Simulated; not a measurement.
# LiBr3: what a guessed cell relaxes into, part 2 of 2

Where does this trial cell of LiBr3 go when cell and atoms are let free?

DFT PBE, scalar-relativistic, plane waves, PAW.

### 4 Changed: chi_scale 0.1

Input file input.yaml:

```yaml
crystal:
  lattice:
    - [4.7523105535, 0.0, 0.0]
    - [0.0, 4.7523105535, 0.0]
    - [0.0, 0.0, 4.7523105535]
  atoms:
    - { symbol: Li, position: [0.0, 0.0, 0.0] }
    - { symbol: Br, position: [0.0, 0.5, 0.5] }
    - { symbol: Br, position: [0.5, 0.0, 0.5] }
    - { symbol: Br, position: [0.5, 0.5, 0.0] }
basis:
  ecutwfc: 420
kpoints:
  mp_grid: { grid: [10, 10, 10] }
hamiltonian:
  xc: pbe
scf:
  occupations: { method: gaussian, width: 0.1 }
  initial_density: { chi_scale: 0.1 }
output:
  forces: true
  eigenvalues: true
  stress: true
```

Launch:

```sh
> dft run input.yaml --threads 1 --pin off --max-ram 2048MiB --backend cpu --events-out ev --progress --plain --runs-dir out
```

Log, cut to the lines that bear on the results:

```text
Warning: RAYON_NUM_THREADS=1 ignored (pool sized by the plan → 1); use --threads N
[...]
Pseudopotentials: kind: paw
Pseudopotential: Li, paw, valence charge 3, recommended cutoff 420 eV (normal), Li.paw
Pseudopotential: Br, paw, valence charge 7, recommended cutoff 420 eV (normal), Br.paw
Functional definition: PBE
[...]
Crystal: 4 atoms, lattice volume = 107.328 Å³
Basis set: ecut = 420 eV, 2103 PW (Γ), exchange–correlation on 64×64×64 points (8 copies of the dense FFT grid, shifted against one another)
Bands: 16, of which v1, the nominal top of the filled ones, is band 12 counted from 1 (11 counted from 0)
Symmetry: 48 space group operations
Space group: Pm-3m (ITA 221), of the structure as read, at distance tolerance 4.8e-5 Å
k-points: 56 of 1000
[...]
SCF iter   1: F=—  HF=-8555.143415 eV  |F-HF|=—  |Δ(HF+E_count)|=         —  Δρ=1.91e-2  dr2=3.24e-1  ethr=3.10e-3  ⟨swp⟩=7.5  Hψ=4867  notcnv=0
[...]
SCF converged after 8 iterations
Free energy (F): -8555.102022 eV
[...]
E sigma→0 (E₀):  -8555.081967 eV
Entropy (-TS):   -0.040111 eV (-10.028 meV/atom)
Fermi energy:    2.703020 eV
[...]
--- Forces (eV/Å), atoms counted from 1 ---
  atom   1  Li    -0.00000000    -0.00000000     0.00000000
  atom   2  Br     0.00000000    -0.00000000     0.00000000
  atom   3  Br     0.00000000    -0.00000000    -0.00000000
  atom   4  Br     0.00000000    -0.00000000     0.00000000
[...]
--- Stress (GPa, compression-positive) ---
       -0.018557       0.000000       0.000000
        0.000000      -0.018557       0.000000
        0.000000      -0.000000      -0.018557
  P = ⅓ Tr σ = -0.0186 GPa (-0.186 kbar)
--- Band table (eV; the first three rows and the last of 56) ---
  k-point 0: bands = ["-44.0841", "-12.0421", "-10.6122", "-10.6122", "-0.7277", "-0.7277", "-0.7277", "1.6413", "1.6413", "1.6413", "2.8262", "2.8262", "2.8262", "5.8733", "9.6804", "9.7595"]
[...]
```

Run time: 7.1 s. Hardware: 1 thread of Arm Neoverse V1, shared host; peak memory 0.35 GiB.

```
    run     ending  energy change  pressure (GPa)  gap (eV)  force (eV/Å)  cycles   time
 step 3  converged              0             0.0      0.00          0.00       -   34 s
variant  converged   0.0 meV/atom             0.0      0.00          0.00       8  7.1 s
```

The changed start doesn't alter the result here (within 0.5 meV/atom).

### 5 Relaxation repeated from the relaxed cell

Input file input.yaml:

```yaml
crystal:
  lattice:
    - [4.7523105535, 0.0, 0.0]
    - [0.0, 4.7523105535, 0.0]
    - [0.0, 0.0, 4.7523105535]
  atoms:
    - { symbol: Li, position: [0.0, 0.0, 0.0] }
    - { symbol: Br, position: [0.0, 0.5, 0.5] }
    - { symbol: Br, position: [0.5, 0.0, 0.5] }
    - { symbol: Br, position: [0.5, 0.5, 0.0] }
basis:
  ecutwfc: 420
kpoints:
  mp_grid: { grid: [10, 10, 10] }
hamiltonian:
  xc: pbe
scf:
  occupations: { method: gaussian, width: 0.1 }
output:
  forces: true
  stress: true
  eigenvalues: true
  write_density: true
  write_potential: true
  elf: true
  volumetric_format: npy
relax:
  adjacent_minimum: "off"
  f_tol: 0.01
  max_steps: 80
  cell: { stress_tol: 0.05 }
```

Launch:

```sh
> dft run input.yaml --threads 1 --pin off --max-ram 2048MiB --backend cpu --events-out ev --progress --plain --runs-dir out
```

Log, cut to the lines that bear on the results:

```text
Warning: RAYON_NUM_THREADS=1 ignored (pool sized by the plan → 1); use --threads N
[...]
Pseudopotentials: kind: paw
Pseudopotential: Li, paw, valence charge 3, recommended cutoff 420 eV (normal), Li.paw
Pseudopotential: Br, paw, valence charge 7, recommended cutoff 420 eV (normal), Br.paw
Functional definition: PBE
[...]
Crystal: 4 atoms, lattice volume = 107.328 Å³
Basis set: ecut = 420 eV, 2103 PW (Γ), exchange–correlation on 64×64×64 points (8 copies of the dense FFT grid, shifted against one another)
Bands: 16, of which v1, the nominal top of the filled ones, is band 12 counted from 1 (11 counted from 0)
Symmetry: 48 space group operations
Space group: Pm-3m (ITA 221), of the structure as read, at distance tolerance 4.8e-5 Å
k-points: 56 of 1000
[...]
SCF iter   1: F=—  HF=-8555.101934 eV  |F-HF|=—  |Δ(HF+E_count)|=         —  Δρ=1.25e-3  dr2=1.86e-3  ethr=1.77e-3  ⟨swp⟩=7.6  Hψ=5068  notcnv=0
[...]
  atom   4  Br     0.00000000     0.00000000     0.00000000
[...]
--- Stress (GPa, compression-positive) ---
       -0.018478       0.000000       0.000000
       -0.000000      -0.018478      -0.000000
        0.000000       0.000000      -0.018478
  P = ⅓ Tr σ = -0.0185 GPa (-0.185 kbar)
--- Band table (eV; the first three rows and the last of 56) ---
  k-point 0: bands = ["-44.0834", "-12.0422", "-10.6124", "-10.6124", "-0.7278", "-0.7278", "-0.7278", "1.6412", "1.6412", "1.6412", "2.8261", "2.8261", "2.8261", "5.8733", "9.6800", "9.7594"]
[...]
--- Relaxed structure (1 steps of the walk, 1 accepted, 1 SCFs on fresh bases) ---
  F+E_penalty+E_count = -8555.10202247 eV   max|allowed force component| = 9.532e-30 eV/Å   (the final SCF, on the basis selected at the relaxed cell)
  cell:  # Å, volume = 107.3283 Å³
    - [4.7523105535, 0.0, 0.0]
    - [0.0, 4.7523105535, 0.0]
    - [0.0, 0.0, 4.7523105535]
  atoms:
    - { symbol: Li, position: [0.0, 0.0, 0.0] }
    - { symbol: Br, position: [0.0, 0.5, 0.5] }
    - { symbol: Br, position: [0.5, 0.0, 0.5] }
    - { symbol: Br, position: [0.5, 0.5, 0.0] }
```

It took 13 s on 1 thread of Arm Neoverse V1, shared host; peak memory 0.38 GiB.

Step by step:

| step | E - E(step 1) (eV/cell) | largest force component (eV/Å) | pressure (GPa) | volume (Å³) |
| --- | --- | --- | --- | --- |
| 1 | 0.0000 | 0.0000 | -0.02 | 107.33 |
| 2 | 0.0000 | 0.0000 | -0.02 | 107.33 |

Step 1 is the start. Step 2 repeats the geometry before it on a plane-wave basis chosen anew for that cell, so its energy need not be comparable with the rows above.

|  | before | after | change |
| --- | --- | --- | --- |
| a (Å) | 4.752 | 4.752 | 0.0 % |
| b (Å) | 4.752 | 4.752 | 0.0 % |
| c (Å) | 4.752 | 4.752 | 0.0 % |
| volume (Å³/atom) | 26.83 | 26.83 | 0.0 % |
| shortest distance (Å) | 3.360 | 3.360 | 0.0 % |
| space group (0.01 Å) | Pm-3m | Pm-3m | same |

Forces and stress were held to the start's 48 operations: a distortion of lower symmetry was not tested.

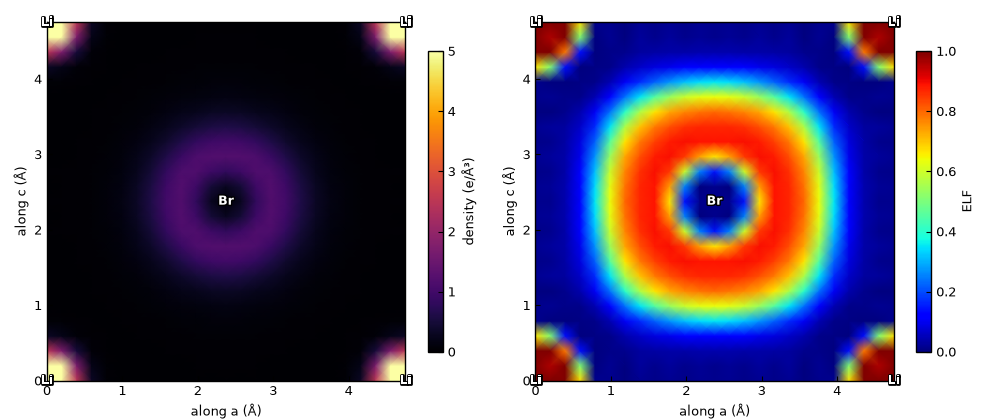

Density (left) and ELF (right) in a lattice plane of the grid's cell (edges 4.75 and 4.75 Å, at 0.000 of the third edge), which holds Li and Br. Only atoms in the plane are labelled; the density scale stops at 5.00 e/Å³. Both are smooth fields of the valence electrons: close to the nuclei they are not physical.

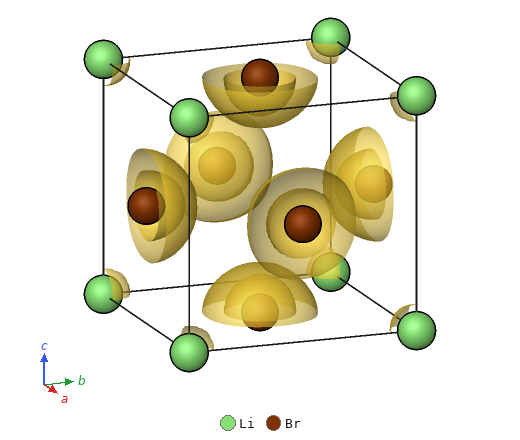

Surface of ELF = 0.83, drawn in one cell.

Outside the cores ELF peaks at 0.89 in the shell around Br, 0.9 Å from Br.

### 6 A run with other settings

Input file input.yaml:

```yaml
crystal:
  lattice:
    - [2.51481344, 0.0, 0.0]
    - [0.0, 2.51481344, 0.0]
    - [0.0, 0.0, 2.51481344]
  atoms:
    - { symbol: Li, position: [0.0, 0.0, 0.0] }
    - { symbol: Br, position: [0.0, 0.5, 0.5] }
    - { symbol: Br, position: [0.5, 0.0, 0.5] }
    - { symbol: Br, position: [0.5, 0.5, 0.0] }
basis:
  ecutwfc: 420
kpoints:
  mp_grid: { grid: [10, 10, 10] }
hamiltonian:
  xc: pbe
scf:
  occupations: { method: gaussian, width: 0.1 }
  max_iter: 60
output:
  forces: true
  eigenvalues: true
  stress: true
```

Launch:

```sh
> dft run input.yaml --threads 1 --pin off --max-ram 2048MiB --backend cpu --events-out ev --progress --plain --runs-dir out
```

Log, cut to the lines that bear on the results:

```text
Warning: RAYON_NUM_THREADS=1 ignored (pool sized by the plan → 1); use --threads N
[...]
Pseudopotentials: kind: paw
Pseudopotential: Li, paw, valence charge 3, recommended cutoff 420 eV (normal), Li.paw
Pseudopotential: Br, paw, valence charge 7, recommended cutoff 420 eV (normal), Br.paw
Functional definition: PBE
[...]
Crystal: 4 atoms, lattice volume = 15.904 Å³
Basis set: ecut = 420 eV, 305 PW (Γ), exchange–correlation on 36×36×36 points (8 copies of the dense FFT grid, shifted against one another)
Bands: 16, of which v1, the nominal top of the filled ones, is band 12 counted from 1 (11 counted from 0)
Symmetry: 48 space group operations
Space group: Pm-3m (ITA 221), of the structure as read, at distance tolerance 2.5e-5 Å
k-points: 56 of 1000
[...]
SCF iter   1: F=—  HF=-8484.744516 eV  |F-HF|=—  |Δ(HF+E_count)|=         —  Δρ=1.01e0  dr2=1.55e2  ethr=1.77e-3  ⟨swp⟩=10.5  Hψ=18956  notcnv=0  defer=24
[...]
SCF converged after 8 iterations
Free energy (F): -8416.843367 eV
[...]
E sigma→0 (E₀):  -8416.841026 eV
Entropy (-TS):   -0.004682 eV (-1.170 meV/atom)
Fermi energy:    52.481037 eV
[...]
--- Forces (eV/Å), atoms counted from 1 ---
  atom   1  Li    -0.00000000     0.00000000     0.00000000
  atom   2  Br    -0.00000000     0.00000000    -0.00000000
  atom   3  Br    -0.00000000    -0.00000000    -0.00000000
  atom   4  Br    -0.00000000     0.00000000    -0.00000000
[...]
--- Stress (GPa, compression-positive) ---
     2706.504665       0.000000       0.000000
       -0.000000    2706.504665      -0.000000
        0.000000       0.000000    2706.504665
  P = ⅓ Tr σ = 2706.5047 GPa (27065.047 kbar)
--- Band table (eV; the first three rows and the last of 56) ---
  k-point 0: bands = ["-4.1674", "8.5567", "26.3948", "26.3948", "26.3948", "33.9032", "33.9032", "40.3455", "49.5519", "49.5519", "49.5519", "51.7087", "51.7087", "51.7087", "52.4623", "52.4623", "52.4623", "66.1221", "66.1221", "69.5676"]
[...]
```

It took 2.7 s on 1 thread of Arm Neoverse V1, shared host; peak memory 0.26 GiB.

### 7 A look at that input

The run converged and reported no error. It gives a pressure of 2707 GPa, far from the sound run.

The structure is shrunk by the factor 0.529 between bohr and ångström. The shortest distance in the input is 1.78 Å, between atoms 1 (Li) and 2 (Br).

Remedy: remove the wrong conversion.

```
    run     ending   energy change  pressure (GPa)  gap (eV)  force (eV/Å)  cycles   time
 step 5  converged               0             0.0      0.00          0.00       -   13 s
altered  converged  +34.56 eV/atom          2706.5      0.00          0.00       8  2.7 s
```

Changing the structure moves the energy by +34.56 eV/atom, and the pressure goes from 0.0 to 2706.5 GPa.

### 8 What came out

The summary covers parts 1 to 2. Changes of volume or cell count from the first structure of part 1.

| quantity | value |
| --- | --- |
| symmetry at the end (tolerance 0.05 Å) | space group Pm-3m (No. 221) |
| conventional cell | a = 4.752 Å, b = 4.752 Å, c = 4.752 Å, α = 90.00°, β = 90.00°, γ = 90.00° |
| volume | 26.83 Å³/atom |
| energy over the elements | -0.21 eV/atom |
| gap on the mesh | none (metal) |

**Reading.** The space group Pm-3m (No. 221) is kept, and the volume per atom shrinks by 9.4 % from the first guess. It lies below the elements, which doesn't yet make it stable: competing phases were not computed in this session. No finished test with a distortion of lower symmetry is shown, so the end may be a saddle point. Spin polarisation is off in the runs that give these values; a magnetic solution could lie lower.
